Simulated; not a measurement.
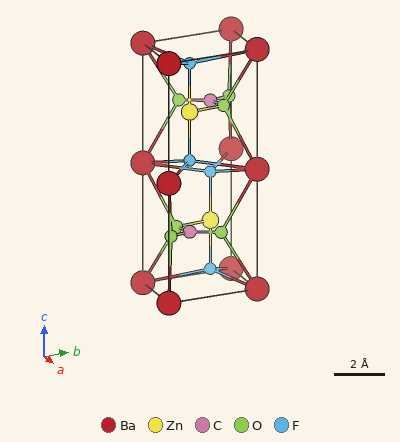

**Figure 1.** The structure (ball-and-stick view of the cell of the calculation, seen slightly off an axis).

# Field-gradient calculation, with input and output: BaZnCO₃F₂

- system: BaZnCO₃F₂ (P6₃/m, 16 atoms in the cell)
- method: DFT, PBE, plane waves, PAW, no spin polarisation

The structure derives from an entry of the Crystallography Open Database.

### Input file
```yaml
crystal:
  lattice:
    - [4.8523, 0.0, 0.0]
    - [-2.42615, 4.2022150668, 0.0]
    - [0.0, 0.0, 9.854]
  atoms:
    - { symbol: Ba, position: [0.0, 0.0, 0.0] }
    - { symbol: Ba, position: [0.0, 0.0, 0.5] }
    - { symbol: Zn, position: [0.3333333333, 0.6666666667, 0.25] }
    - { symbol: Zn, position: [0.6666666667, 0.3333333333, 0.75] }
    - { symbol: C, position: [0.6666666667, 0.3333333333, 0.25] }
    - { symbol: C, position: [0.3333333333, 0.6666666667, 0.75] }
    - { symbol: O, position: [0.3759, 0.2711, 0.25] }
    - { symbol: O, position: [0.1048, 0.3759, 0.75] }
    - { symbol: O, position: [0.7289, 0.1048, 0.25] }
    - { symbol: O, position: [0.6241, 0.7289, 0.75] }
    - { symbol: O, position: [0.8952, 0.6241, 0.25] }
    - { symbol: O, position: [0.2711, 0.8952, 0.75] }
    - { symbol: F, position: [0.3333333333, 0.6666666667, 0.0472] }
    - { symbol: F, position: [0.6666666667, 0.3333333333, 0.5472] }
    - { symbol: F, position: [0.6666666667, 0.3333333333, 0.9528] }
    - { symbol: F, position: [0.3333333333, 0.6666666667, 0.4528] }
kpoints:
  mp_grid: { grid: [5, 5, 3] }
scf:
  occupations: { method: fermi_dirac, width: 0.02 }
  convergence: { dr2_threshold: 1.0e-05 }
  mixing: { preconditioner: ldos }
hamiltonian:
  xc: pbe
  pseudopotentials: { kind: paw, frozen_core: stored }
output:
  forces: true
  stress: true
  populations: true
  efg: { quadrupole_moments_barn: { Ba: 0.236, Zn: 0.122, O: -0.02558 } }
basis:
  ecutwfc: "400 eV"
```

Hardware: 1 thread of Intel Xeon (Granite Rapids), 64 GiB of memory available, shared host.

Command:
```bash
dft run input.yaml --threads 1 --pin off --max-ram 3072MiB --backend cpu --events-out ev --progress --plain --runs-dir out
```

### Output
```
Warning: basis.ecutwfc = 400 eV is below the records' recommended 420 eV, and the density's cutoff is lower with it unless basis.ecutrho_ratio is high enough to keep the records' density cutoff: compare with a run at a higher cutoff
Warning: scf.convergence.dr2_threshold = 1e-5 eV is looser than this run's default, which is 1e-7 eV or tighter. The error in the forces grows as the threshold's square root, so leave the key out unless less accurate forces are enough
Warning: output.stress: scf.convergence.dr2_threshold = 1e-5 eV is looser than the 1.6e-9 eV advised for a printed stress (1e-10 eV for each atom of the cell: 16). What an SCF threshold leaves in a stress goes as its square root, and in the free energy as the threshold itself, and one threshold admits the most on a small cell: of the crystals measured, under no hybrid functional and no lock of the moments, on runs that ended without the residual-converged pass, on stresses that held no estimate of that error, the worst erred by over 100 MPa in a component at 1e-7 eV an atom and by under 5 at 1e-10. Set scf.convergence.dr2_threshold to 1.6e-9 eV or tighter. The threshold is an SCF's pass mark: one that does not reach it within its budget of iterations ends unconverged, or closes short of it on a stop that the run arms, and scf.convergence.dr2_threshold's page says what that costs each kind of run
Ba: output.efg is read without spin–orbit coupling, which moves field gradients at and beside such atoms by some per cent and up to a factor of two; PAW files take it under magnetization.noncollinear and magnetization.spin_orbit
Engine: dft, x86_64-unknown-linux-gnu
Pseudopotentials: kind: paw
Pseudopotential: Ba, paw, valence charge 10, recommended cutoff 420 eV (normal), Ba.paw
Pseudopotential: Zn, paw, valence charge 12, recommended cutoff 420 eV (normal), Zn.paw
Pseudopotential: C, paw, valence charge 4, recommended cutoff 420 eV (normal), C.paw
Pseudopotential: O, paw, valence charge 6, recommended cutoff 420 eV (normal), O.paw
Pseudopotential: F, paw, valence charge 7, recommended cutoff 420 eV (normal), F.paw
Functional definition: PBE
  parameter kappa = 0.804
  parameter beta = 0.06672455060314922
  exchange = pbe_x(kappa = kappa, mu = beta*pi^2/3)
  correlation = pbe_c(beta = beta)
Crystal: 16 atoms, lattice volume = 200.927 Å³
Basis set: ecut = 400 eV, 3603 PW (Γ), exchange–correlation on 64×64×144 points (8 copies of the dense FFT grid, shifted against one another)
Bands: 74, of which v1, the nominal top of the filled ones, is band 58 counted from 1 (57 counted from 0)
Symmetry: 12 space group operations
Space group: P63/m (ITA 176), of the structure as read, at distance tolerance 5.9e-5 Å
k-points: 10 of 75
Non-local potential: Ba, projectors of the file, l = 0: 3, l = 1: 2, l = 2: 2, l = 3: 2
Non-local potential: Zn, projectors of the file, l = 0: 2, l = 1: 2, l = 2: 3, l = 3: 1
Non-local potential: C, projectors of the file, l = 0: 2, l = 1: 2, l = 2: 1
Non-local potential: O, projectors of the file, l = 0: 2, l = 1: 2, l = 2: 1
Non-local potential: F, projectors of the file, l = 0: 2, l = 1: 2, l = 2: 1
PAW form: soft (Blöchl's): semilocal exchange-correlation on the pseudo side does not see the compensation charge
PAW one-centre angular grid: Ba, 194 points (default); XC on 64 Gauss nodes
PAW one-centre angular grid: Zn, 590 points (default); XC on 64 Gauss nodes
PAW one-centre angular grid: C, 110 points (default); XC on 64 Gauss nodes
PAW one-centre angular grid: O, 110 points (default); XC on 64 Gauss nodes
PAW one-centre angular grid: F, 110 points (default); XC on 64 Gauss nodes
Initial density: superposition of atomic densities (neutral atoms: chi_scale 0, normalization atom), corrected by the library's trained network
Initial wavefunctions: pseudopotential atomic-orbital guess
Functional: x = pbe(κ = 0.804, μ = 0.2195149727645171), c = pbe(β = 0.06672455060314922)
SCF iter   1: F=—  HF=-25688.523869 eV  |F-HF|=—  |Δ(HF+E_count)|=         —  Δρ=2.30e-3  dr2=5.11e-3  ethr=1.77e-3  ⟨swp⟩=7.1  Hψ=3450  notcnv=0  defer=32
SCF iter   2: F=—  HF=-25688.531220 eV  |F-HF|=—  |Δ(HF+E_count)|=   7.35e-3  Δρ=2.79e-3  dr2=1.25e-2  ethr=4.41e-6  ⟨swp⟩=3.0  Hψ=1887  notcnv=0  defer=111
SCF iter   3: F=—  HF=-25688.527892 eV  |F-HF|=—  |Δ(HF+E_count)|=   3.33e-3  Δρ=7.81e-4  dr2=9.98e-4  ethr=4.41e-6  ⟨swp⟩=2.0  Hψ=1238  notcnv=0  defer=111
SCF iter   4: F=—  HF=-25688.527613 eV  |F-HF|=—  |Δ(HF+E_count)|=   2.79e-4  Δρ=1.65e-4  dr2=3.93e-5  ethr=8.61e-7  ⟨swp⟩=2.0  Hψ=1189  notcnv=0  defer=111
SCF iter   5: F=—  HF=-25688.527606 eV  |F-HF|=—  |Δ(HF+E_count)|=   7.49e-6  Δρ=1.05e-4  dr2=1.43e-5  ethr=3.39e-8  ⟨swp⟩=2.0  Hψ=1169  notcnv=0  defer=111
SCF iter   6: F=-25688.527601 eV  HF=-25688.527602 eV  |F-HF|=8.92e-7  |Δ(HF+E_count)|=   3.74e-6  Δρ=2.68e-5  dr2=8.73e-7  ethr=8.62e-9  ⟨swp⟩=14.1  Hψ=4240  notcnv=0
SCF 1 converged in 6 iterations: F = -25688.527601 eV  dr2 = 8.73e-7
  greatest PAW one-centre occupation: 0.995 electrons in one spin orbital (limit 2), on the Zn atom at site 3 (counted from 0), in its partial waves of l = 2
```

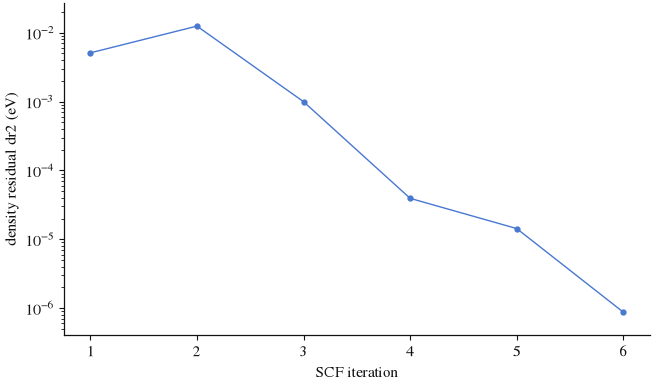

**Figure 2.** Convergence of the self-consistent field: density residual dr2 against the SCF iteration. The residual comes down, with one marked jump up, by a factor of about 2.5, at step 2.

```
SCF converged after 6 iterations
Free energy (F): -25688.527601 eV
Harris-Foulkes:  -25688.527602 eV  (|F-HF|=8.92e-7)
Internal energy: -25688.527601 eV  (E = F + TS)
E sigma→0 (E₀):  -25688.527601 eV
Fermi energy:    8.450946 eV
--- Per-component energies (eV) ---
  E_band       = -194.861008
  E_kinetic    = 2667.799548
  E_local      = -9271.644845  (includes V_loc(G=0)·N_el)
  E_nonlocal   = 1992.833909
  E_hartree    = 3632.631052
  E_xc         = -1467.697437
  E_vxc        = -1467.200637  (∫ρ·V_xc dr)
  E_paw        = -16071.407036  (= ΣΔE_a)
  E_vpaw       = -1381.872784  (= ΣTr[D̂ρ^β])
  E_aug_tail   = 0.022969  (compensation charges beyond the density's cutoff)
  E_ewald      = -7171.065760
  E_smearing   = -0.000000  (= −TS)
  E_closure    = 0.000000  (closes the sum)
  Σ components = -25688.527601   (vs F -25688.527601, Δ=0.00e0)
--- Forces (eV/Å), atoms counted from 1 ---
  atom   1  Ba    -0.00000000     0.00000000     0.00000000
  atom   2  Ba    -0.00000000    -0.00000000     0.00000000
  atom   3  Zn    -0.00000000    -0.00000000    -0.00000000
  atom   4  Zn     0.00000000     0.00000000     0.00000000
  atom   5  C      0.00000000    -0.00000000    -0.00000000
  atom   6  C     -0.00000000     0.00000000     0.00000000
  atom   7  O     -0.17007944    -0.09277706    -0.00000000
  atom   8  O     -0.00469243    -0.19368165    -0.00000000
  atom   9  O      0.16538701    -0.10090459    -0.00000000
  atom  10  O      0.17007944     0.09277706     0.00000000
  atom  11  O      0.00469243     0.19368165     0.00000000
  atom  12  O     -0.16538701     0.10090459     0.00000000
  atom  13  F      0.00000000     0.00000000    -0.25200057
  atom  14  F     -0.00000000    -0.00000000    -0.25200057
  atom  15  F     -0.00000000    -0.00000000     0.25200057
  atom  16  F      0.00000000     0.00000000     0.25200057
  max |Σ_I F_I| component: 5.55e-17 eV/Å
--- Stress (GPa, compression-positive) ---
        3.920465      -0.000002       0.000000
        0.000002       3.920465       0.000000
        0.000000       0.000000       3.750158
  P = ⅓ Tr σ = 3.8637 GPa (38.637 kbar)
--- PAW observables at the nuclei: V_zz in 10²¹ V/m², potentials from the cell's mean, atoms counted from 1 ---
  atom   1  Ba V_zz =    +3.254301   η = 0.0000   by run symmetry: allowed   C_q = +18.5705 MHz
            electrostatic potential = -9622.770009 V   contact ρ = none
  atom   2  Ba V_zz =    +3.254301   η = 0.0000   by run symmetry: allowed   C_q = +18.5705 MHz
            electrostatic potential = -9622.770009 V   contact ρ = none
  atom   3  Zn V_zz =    -2.769200   η = 0.0000   by run symmetry: allowed   C_q = -8.1690 MHz
            electrostatic potential = -3944.209217 V   contact ρ = none
  atom   4  Zn V_zz =    -2.769200   η = 0.0000   by run symmetry: allowed   C_q = -8.1690 MHz
            electrostatic potential = -3944.209217 V   contact ρ = none
  atom   5  C  V_zz =    +2.520057   η = 0.0000   by run symmetry: allowed
            electrostatic potential = -411.698301 V   contact ρ = none
  atom   6  C  V_zz =    +2.520057   η = 0.0000   by run symmetry: allowed
            electrostatic potential = -411.698301 V   contact ρ = none
  atom   7  O  V_zz =   +11.553088   η = 0.5619   by run symmetry: allowed   C_q = -7.1458 MHz
            electrostatic potential = -622.689228 V   contact ρ = none
  atom   8  O  V_zz =   +11.553088   η = 0.5619   by run symmetry: allowed   C_q = -7.1458 MHz
            electrostatic potential = -622.689228 V   contact ρ = none
  atom   9  O  V_zz =   +11.553088   η = 0.5619   by run symmetry: allowed   C_q = -7.1458 MHz
            electrostatic potential = -622.689228 V   contact ρ = none
  atom  10  O  V_zz =   +11.553088   η = 0.5619   by run symmetry: allowed   C_q = -7.1458 MHz
            electrostatic potential = -622.689228 V   contact ρ = none
  atom  11  O  V_zz =   +11.553088   η = 0.5619   by run symmetry: allowed   C_q = -7.1458 MHz
            electrostatic potential = -622.689228 V   contact ρ = none
  atom  12  O  V_zz =   +11.553088   η = 0.5619   by run symmetry: allowed   C_q = -7.1458 MHz
            electrostatic potential = -622.689228 V   contact ρ = none
  atom  13  F  V_zz =    +5.081007   η = 0.0000   by run symmetry: allowed
            electrostatic potential = -740.422742 V   contact ρ = none
  atom  14  F  V_zz =    +5.081007   η = 0.0000   by run symmetry: allowed
            electrostatic potential = -740.422742 V   contact ρ = none
  atom  15  F  V_zz =    +5.081007   η = 0.0000   by run symmetry: allowed
            electrostatic potential = -740.422742 V   contact ρ = none
  atom  16  F  V_zz =    +5.081007   η = 0.0000   by run symmetry: allowed
            electrostatic potential = -740.422742 V   contact ρ = none
--- Band table (eV; the first three rows and the last of 10) ---
  k-point 0: bands = ["-18.7464", "-18.7195", "-15.9707", "-15.9465", "-14.8217", "-14.8122", "-14.7121", "-14.6718", "-12.6915", "-12.6915", "-12.6883", "-12.6883", "-4.4074", "-4.0802", "-3.8848", "-3.8848", "-3.8836", "-3.8836", "-2.5211", "-1.7845", "-0.4925", "-0.4925", "-0.3542", "-0.3542", "0.2896", "0.4091", "1.3304", "1.3349", "1.6994", "1.6994", "1.9279", "1.9279", "1.9349", "1.9349", "1.9601", "1.9601", "3.1025", "3.1025", "3.1888", "3.3980", "3.4558", "3.5068", "3.5068", "3.5379", "4.1312", "4.1312", "4.5074", "4.5074", "4.5213", "4.5213", "4.7161", "4.7161", "4.7597", "4.7597", "4.8818", "4.8818", "5.7883", "5.8804", "10.9375", "11.3012", "11.8141", "12.3214", "13.5525", "13.6620", "13.6620", "13.8649", "14.0754", "14.0754", "14.8792", "14.8792", "15.1271", "15.1271", "15.7122", "15.9979"]
  k-point 1: bands = ["-18.7397", "-18.7262", "-15.9645", "-15.9524", "-14.8206", "-14.8161", "-14.7006", "-14.6807", "-12.6908", "-12.6908", "-12.6891", "-12.6891", "-4.3413", "-4.1818", "-3.8845", "-3.8845", "-3.8840", "-3.8840", "-2.3269", "-1.9643", "-0.4591", "-0.4591", "-0.3903", "-0.3903", "0.3035", "0.3599", "1.3868", "1.3878", "1.7501", "1.7501", "1.8600", "1.8600", "1.9463", "1.9463", "1.9555", "1.9555", "3.1917", "3.1949", "3.1949", "3.3671", "3.3903", "3.3903", "3.4557", "3.4815", "4.2271", "4.2271", "4.4071", "4.4071", "4.5717", "4.5717", "4.6859", "4.6859", "4.7991", "4.7991", "4.8602", "4.8602", "5.8216", "5.8628", "11.2024", "11.3899", "11.7037", "11.9348", "13.7181", "13.7734", "13.7734", "13.8704", "13.9831", "13.9831", "14.9147", "14.9147", "15.0312", "15.0312", "15.5930", "15.6827"]
  k-point 2: bands = ["-18.7243", "-18.7014", "-15.9328", "-15.9237", "-14.8452", "-14.8308", "-14.7400", "-14.6920", "-12.7520", "-12.7418", "-12.7015", "-12.6974", "-4.3092", "-4.0587", "-3.9205", "-3.9112", "-3.8605", "-3.8488", "-2.2938", "-1.7895", "-0.5480", "-0.5253", "-0.3909", "-0.3210", "0.2574", "0.3271", "1.3181", "1.3357", "1.7494", "1.8483", "1.8809", "1.9031", "1.9207", "2.0030", "2.0578", "2.0848", "3.1334", "3.2264", "3.2416", "3.2902", "3.3231", "3.4467", "3.6344", "3.6948", "3.9552", "4.0583", "4.3631", "4.4377", "4.5168", "4.5343", "4.6009", "4.6631", "4.6802", "4.7070", "4.8479", "4.8600", "5.8531", "5.8654", "11.5106", "11.5190", "11.7267", "12.4713", "13.5835", "13.6324", "13.8591", "14.0542", "14.0889", "14.1742", "14.6413", "14.7831", "14.8370", "15.1469", "15.4801", "15.9573"]
  k-point 9: bands = ["-18.6732", "-18.6660", "-15.8600", "-15.8536", "-14.8785", "-14.8634", "-14.7979", "-14.7761", "-12.8609", "-12.8384", "-12.7375", "-12.7362", "-4.0870", "-4.0348", "-3.9436", "-3.9269", "-3.8415", "-3.8232", "-1.7223", "-1.6702", "-0.7408", "-0.6131", "-0.3566", "-0.3276", "0.1734", "0.2688", "1.3864", "1.3933", "1.7190", "1.7988", "1.9477", "1.9927", "2.1622", "2.1838", "2.2511", "2.2810", "2.5690", "2.5869", "2.9518", "3.0036", "3.2177", "3.4000", "3.7941", "3.8282", "4.0086", "4.1743", "4.2164", "4.2516", "4.4274", "4.4760", "4.5600", "4.5834", "4.6211", "4.7000", "5.3454", "5.3494", "5.8045", "5.8261", "11.6885", "11.8485", "12.8719", "12.9751", "13.0464", "13.2364", "13.5743", "13.9676", "14.2706", "14.4066", "14.4737", "14.6814", "14.7965", "14.9949", "15.7898", "15.9577"]
--- Löwdin populations: 16 sites ---
  site symbol       q [e]
     0     Ba      8.2393
     1     Ba      8.2393
     2     Zn     10.5059
     3     Zn     10.5059
     4      C      3.2959
     5      C      3.2959
     6      O      6.6473
     7      O      6.6473
     8      O      6.6473
     9      O      6.6473
    10      O      6.6473
    11      O      6.6473
    12      F      7.7516
    13      F      7.7516
    14      F      7.7516
    15      F      7.7516
  spilling = 0.008861 (of n_electrons = 116.000000)
```

### File populations.tsv
```
# site	symbol	l	j	q
# orbitals = lowdin
# n_electrons = 116.000000
# spilling = 0.008861
0	Ba	0_5S	-	1.982194
0	Ba	0_6S	-	0.277152
0	Ba	1_5P	-	5.979938
1	Ba	0_5S	-	1.982194
1	Ba	0_6S	-	0.277152
1	Ba	1_5P	-	5.979938
2	Zn	0_4S	-	0.522862
2	Zn	2_3D	-	9.983006
3	Zn	0_4S	-	0.522862
3	Zn	2_3D	-	9.983006
4	C	0_2S	-	0.801286
4	C	1_2P	-	2.494582
5	C	0_2S	-	0.801286
5	C	1_2P	-	2.494582
6	O	0_2S	-	1.685327
6	O	1_2P	-	4.961985
7	O	0_2S	-	1.685327
7	O	1_2P	-	4.961985
8	O	0_2S	-	1.685327
8	O	1_2P	-	4.961985
9	O	0_2S	-	1.685327
9	O	1_2P	-	4.961985
10	O	0_2S	-	1.685327
10	O	1_2P	-	4.961985
11	O	0_2S	-	1.685327
11	O	1_2P	-	4.961985
12	F	0_2S	-	1.948058
12	F	1_2P	-	5.803495
13	F	0_2S	-	1.948058
13	F	1_2P	-	5.803495
14	F	0_2S	-	1.948058
14	F	1_2P	-	5.803495
15	F	0_2S	-	1.948058
15	F	1_2P	-	5.803495
```

### Results in brief

```csv
quantity,value
outcome,converged
space group (tolerance 0.01 Å),P6₃/m (176)
electrons treated,116
free energy,−25688.5276 eV
Fermi energy,8.451 eV
gap on the k-point mesh,5.05 eV
pressure,3.86 GPa
field gradient V_zz (10²¹ V/m²),"Ba 3.25, Ba 3.25, Zn −2.77, Zn −2.77, C 2.52, C 2.52, O 11.55, O 11.55 (the first 8 of 16 sites)"
"largest force (length of the vector), held atoms and coordinates included",0.252 eV/Å
wall time,6.6 s
peak memory,0.54 GiB
```

### Remarks

Settings chosen away from the usual ones: basis.ecutwfc = "400 eV", scf.convergence.dr2_threshold = 1e-05, scf.mixing.preconditioner = "ldos". These settings are looser than, or depart from, a standard set-up, so the numbers are not reference values for this system. The program warns: the cutoff is below the recommended one; the SCF threshold is loose for the printed forces; the field gradients leave out spin–orbit coupling; the SCF threshold is looser than advised for the printed stress.
